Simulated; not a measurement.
**Single-point calculation, with input and output: Zn2Se2**

- system: Zn2Se2
- method: RKS B3LYP-D4/6-31G

The geometry comes from this level: B3LYP-D4/def2-SVP.

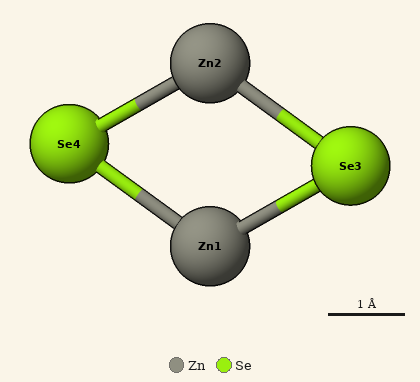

Fig. 1: The structure as given in the input (ball-and-stick view, seen at a tilt; atoms are numbered from 1 in the order of the input). Sticks mark near contacts.

Input file
```yaml
crystal:
  periodic: [false, false, false]
  atoms:
    - {symbol: Zn, position_ang: [-0.056030, 1.239719, -0.057582]}
    - {symbol: Zn, position_ang: [0.056167, -1.239799, 0.054858]}
    - {symbol: Se, position_ang: [-2.022033, -0.095854, -0.093039]}
    - {symbol: Se, position_ang: [2.021885, 0.095934, 0.095763]}
basis:
  gaussian: {orbitals: 6-31G}
hamiltonian: {xc: {name: B3LYP}, dispersion: d4}
scf: {omitted_lower_state_checks: [starts]}
output: {orbitals: {seedname: orbitals}}
```

Launch command:
```bash
dft run in.yaml --threads 4 --pin off --events-out ev --progress --plain --max-ram 4787MiB
```

Output
```
Functional definition: B3LYP
  name "B3LYP"
  cite "Stephens, Devlin, Chabalowski & Frisch, J. Phys. Chem. 98, 11623 (1994) doi:10.1021/j100096a001"
  cite "Becke, Phys. Rev. A 38, 3098 (1988) doi:10.1103/PhysRevA.38.3098"
  cite "Lee, Yang & Parr, Phys. Rev. B 37, 785 (1988) doi:10.1103/PhysRevB.37.785"
  cite "Vosko, Wilk & Nusair, Can. J. Phys. 58, 1200 (1980) doi:10.1139/p80-159"
  parameter a0 = 0.2
  parameter ax = 0.72
  parameter ac = 0.81
  exchange = (1 - a0 - ax)*slater_x + ax*b88_x + a0*exact_x
  correlation = (1 - ac)*vwn_rpa_c + ac*lyp_c
these checks for a lower state are left out or cut short: starts
1072 factors; integrals over basis functions are off by at most 6.6e-4 eV
mean field evaluation 1: about -227502.8399 eV, gradient 4.6e1 eV
mean field evaluation 2: about -227476.1188 eV, gradient 9.8e1 eV
mean field evaluation 4: about -227507.8352 eV, gradient 4.0e0 eV
mean field evaluation 8: about -227507.8771 eV, gradient 1.3e-1 eV
mean field evaluation 16: about -227507.8771 eV, gradient 4.4e-6 eV
mean field -227507.87713794 eV, -8360.7602744413 hartree, gradient 5.4e-6 eV, S^2 0.000000; 0 other end points of the search recorded, 0 dependent functions left out
reference -227507.87735772 eV, -8360.7602825182 hartree; 64, 64 occupied and 52, 52 virtual orbitals, 1072 factors
Total energy: -227508.17414119 eV, -8360.7711891097 hartree
Checks for a lower state left out: starts
```

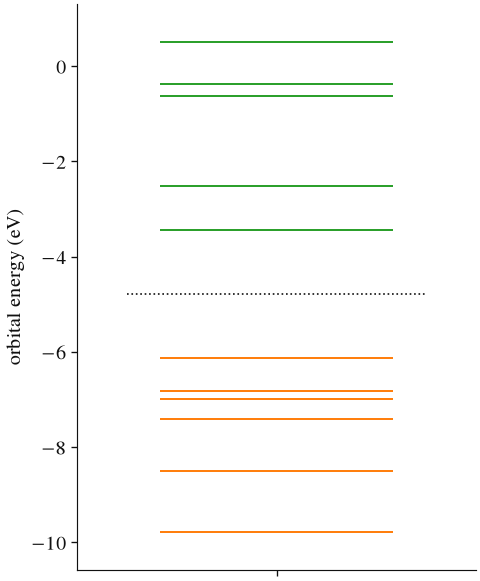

Fig. 2: Orbital energies near the frontier; the dotted line parts filled from empty levels, and levels within 0.02 eV of each other stand side by side. Highest filled −6.13 eV, lowest empty −3.45 eV, 2.68 eV apart.

Results in brief

| quantity | value |
| --- | --- |
| outcome | converged |
| total energy | −227508.1741 eV |
| mean-field energy | −227507.8774 eV |
| dispersion energy | −0.2968 eV |
| SCF solution under orbital rotations | stable |
| HOMO | −6.13 eV |
| LUMO | −3.45 eV |
| hardware | 4 threads of Arm Neoverse N1, 40 GiB of memory available, shared host |
| wall time | 4.2 s (CPU time 15 s) |
| peak memory | 0.43 GiB |
